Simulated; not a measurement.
# WC: single-point calculation

- system: WC (2 atoms in the cell)
- method: DFT, PBE, plane waves, PAW, no spin polarisation

The structure derives from an entry of the Crystallography Open Database. Figures and captions count atoms from 1; the log counts them from 0 in places.

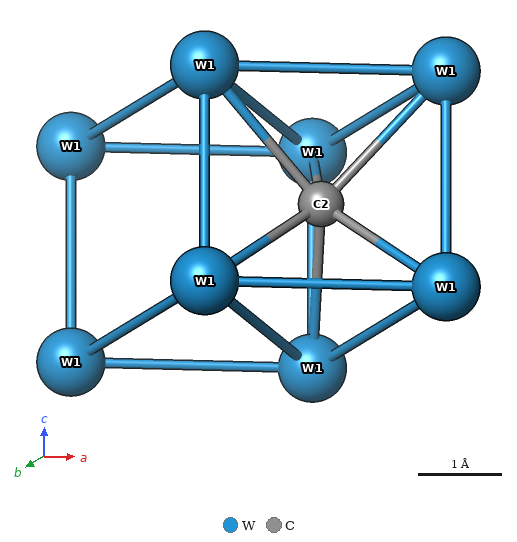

**Figure 1.** The structure (ball-and-stick view of the cell of the calculation, seen at an oblique angle; atoms are numbered from 1 in the order of the input).

Input
```yaml
crystal:
  lattice:
    - [2.9217712149, 0.0, 0.0]
    - [-1.4608856074, 2.5303280962, 0.0]
    - [0.0, 0.0, 2.8470769657]
  atoms:
    - { symbol: W, position: [0.0, 0.0, 0.0] }
    - { symbol: C, position: [0.6666666667, 0.3333333333, 0.5] }
basis:
  ecutwfc: "700 eV"
kpoints:
  mp_grid: { grid: [18, 18, 14] }
hamiltonian:
  xc: pbe
scf:
  occupations: { method: gaussian, width: 0.1 }
output:
  forces: true
  eigenvalues: true
  stress: true
```

Hardware: 2 threads of Arm Neoverse V1, 24 GiB of memory available, shared host.

Command:
```bash
dft run input.yaml --threads 2 --pin off --max-ram 5632MiB --backend cpu --events-out ev --progress --plain --runs-dir out
```

What the program printed
```
Engine: dft, aarch64-unknown-linux-gnu
Pseudopotentials: kind: paw
Pseudopotential: W, paw, valence charge 14, recommended cutoff 420 eV (normal), W.paw
Pseudopotential: C, paw, valence charge 4, recommended cutoff 420 eV (normal), C.paw
Functional definition: PBE
  parameter kappa = 0.804
  parameter beta = 0.06672455060314922
  exchange = pbe_x(kappa = kappa, mu = beta*pi^2/3)
  correlation = pbe_c(beta = beta)
Crystal: 2 atoms, lattice volume = 21.049 Å³
Basis set: ecut = 700 eV, 889 PW (Γ), exchange–correlation on 54×54×50 points (8 copies of the dense FFT grid, shifted against one another)
Bands: 13, of which v1, the nominal top of the filled ones, is band 9 counted from 1 (8 counted from 0)
Symmetry: 12 space group operations
Space group: P-6m2 (ITA 187), of the structure as read, at distance tolerance 2.8e-5 Å
k-points: 296 of 4536 (time reversal used)
Non-local potential: W, projectors of the file, l = 0: 3, l = 1: 2, l = 2: 2, l = 3: 1
Non-local potential: C, projectors of the file, l = 0: 2, l = 1: 2, l = 2: 1
PAW form: soft (Blöchl's): semilocal exchange-correlation on the pseudo side does not see the compensation charge
PAW one-centre angular grid: W, 590 points (default); XC on 64 Gauss nodes
PAW one-centre angular grid: C, 110 points (default); XC on 64 Gauss nodes
Initial density: superposition of atomic densities (neutral atoms: chi_scale 0, normalization atom), corrected by the library's trained network
Initial wavefunctions: pseudopotential atomic-orbital guess
Functional: x = pbe(κ = 0.804, μ = 0.2195149727645171), c = pbe(β = 0.06672455060314922)
SCF iter   1: F=—  HF=-10636.061409 eV  |F-HF|=—  |Δ(HF+E_count)|=         —  Δρ=7.18e-3  dr2=2.48e-3  ethr=1.77e-3  ⟨swp⟩=5.3  Hψ=18933  notcnv=0
preconditioner: auto → none  [metal: Δε(μ)=0.032 eV  Ē_g=9.960 eV  σ=0.100 eV  W_gap=0.17  n_scr=8 (ndim 8)  ℏωp=25.6 eV  f_vac=0.000  D(μ)=0.27/eV (n_scr^D=0)  sad-step TF]
SCF iter   2: F=—  HF=-10636.063854 eV  |F-HF|=—  |Δ(HF+E_count)|=   2.45e-3  Δρ=4.15e-3  dr2=8.83e-4  ethr=1.38e-5  ⟨swp⟩=2.0  Hψ=7456  notcnv=0
SCF iter   3: F=—  HF=-10636.064842 eV  |F-HF|=—  |Δ(HF+E_count)|=   9.88e-4  Δρ=3.86e-4  dr2=3.05e-5  ethr=4.90e-6  ⟨swp⟩=2.1  Hψ=5411  notcnv=0
SCF iter   4: F=—  HF=-10636.064828 eV  |F-HF|=—  |Δ(HF+E_count)|=   1.42e-5  Δρ=1.27e-4  dr2=2.48e-6  ethr=1.70e-7  ⟨swp⟩=2.8  Hψ=6511  notcnv=0
iter 5 did not close the SCF: its close was put off for the readings that it lacked (scf_convergence_deferred on its scf_iter line)
SCF iter   5: F=-10636.064828 eV  HF=-10636.064828 eV  |F-HF|=4.97e-8  |Δ(HF+E_count)|=   4.56e-8  Δρ=2.18e-5  dr2=7.65e-8  ethr=1.38e-8  ⟨swp⟩=2.0  Hψ=6046  notcnv=0
SCF iter   6: F=-10636.064828 eV  HF=-10636.064828 eV  |F-HF|=1.79e-9  |Δ(HF+E_count)|=   2.68e-8  Δρ=4.34e-6  dr2=3.11e-9  ethr=4.25e-10  ⟨swp⟩=2.6  Hψ=14558  notcnv=0
SCF 1 converged in 6 iterations: F = -10636.064828 eV  dr2 = 3.11e-9
  greatest PAW one-centre occupation: 1.000 electrons in one spin orbital (limit 2), on the W atom at site 0 (counted from 0), in its partial waves of l = 0
SCF converged after 6 iterations
Free energy (F): -10636.064828 eV
Harris-Foulkes:  -10636.064828 eV  (|F-HF|=1.79e-9)
Internal energy: -10636.063448 eV  (E = F + TS)
E sigma→0 (E₀):  -10636.064138 eV
Entropy (-TS):   -0.001380 eV (-0.690 meV/atom)
Fermi energy:    20.242170 eV
--- Per-component energies (eV) ---
  E_band       = -64.115254
  E_kinetic    = 540.752184
  E_local      = -675.054542  (includes V_loc(G=0)·N_el)
  E_nonlocal   = 25.371804
  E_hartree    = 237.854888
  E_xc         = -316.189460
  E_vxc        = -299.964476  (∫ρ·V_xc dr)
  E_paw        = -8661.047202  (= ΣΔE_a)
  E_vpaw       = -130.928711  (= ΣTr[D̂ρ^β])
  E_aug_tail   = -0.000006  (compensation charges beyond the density's cutoff)
  E_ewald      = -1787.751116
  E_smearing   = -0.001380  (= −TS)
  E_closure    = 0.000000  (closes the sum)
  Σ components = -10636.064828   (vs F -10636.064828, Δ=0.00e0)
--- Forces (eV/Å), atoms counted from 1 ---
  atom   1  W     -0.00000000     0.00000000     0.00000000
  atom   2  C     -0.00000000     0.00000000     0.00000000
  max |Σ_I F_I| component: 1.48e-16 eV/Å
--- Stress (GPa, compression-positive) ---
       -0.036931      -0.000000       0.000000
       -0.000000      -0.036931       0.000000
        0.000000       0.000000      -0.049653
  P = ⅓ Tr σ = -0.0412 GPa (-0.412 kbar)
--- Band table (eV; the first three rows and the last of 296) ---
  k-point 0: bands = ["-53.7120", "-17.7246", "-17.6318", "-17.6318", "5.9161", "16.0210", "16.9608", "16.9608", "20.3495", "23.4225", "23.4225", "25.7922", "25.7922"]
  k-point 1: bands = ["-53.7101", "-17.7617", "-17.6286", "-17.6286", "6.0389", "15.9579", "17.0169", "17.0169", "20.3276", "22.9907", "22.9907", "26.0524", "26.0524"]
  k-point 2: bands = ["-53.7047", "-17.8647", "-17.6197", "-17.6197", "6.3963", "15.6897", "17.1795", "17.1795", "20.4085", "22.1348", "22.1348", "26.3571", "26.3571"]
  k-point 295: bands = ["-53.6131", "-18.2559", "-18.1005", "-18.0527", "9.3812", "13.1561", "14.9059", "18.6395", "19.6119", "24.5696", "26.4767", "27.6989", "29.2501"]
```

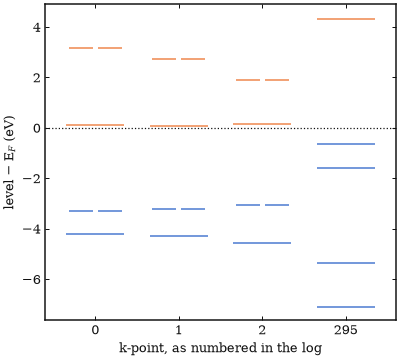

**Figure 2.** Kohn–Sham levels near the Fermi level (dotted) at the few k-points that the log prints; levels within 0.02 eV of each other stand side by side. The system is metallic on the full mesh.

Results in brief

```tsv
quantity	value
outcome	converged
space group (tolerance 0.01 Å)	P-6m2 (187)
electrons treated	18
free energy	−10636.0648 eV
Fermi energy	20.242 eV
gap on the k-point mesh	none (metallic)
pressure	−0.04 GPa
largest force (length of the vector)	under 0.001 eV/Å
wall time	7.3 s (CPU time 14 s)
peak memory	0.47 GiB
```

Notes

Settings chosen away from the usual ones: basis.ecutwfc set to 700 eV (from 420). Spin–orbit coupling is left out, which matters for W.
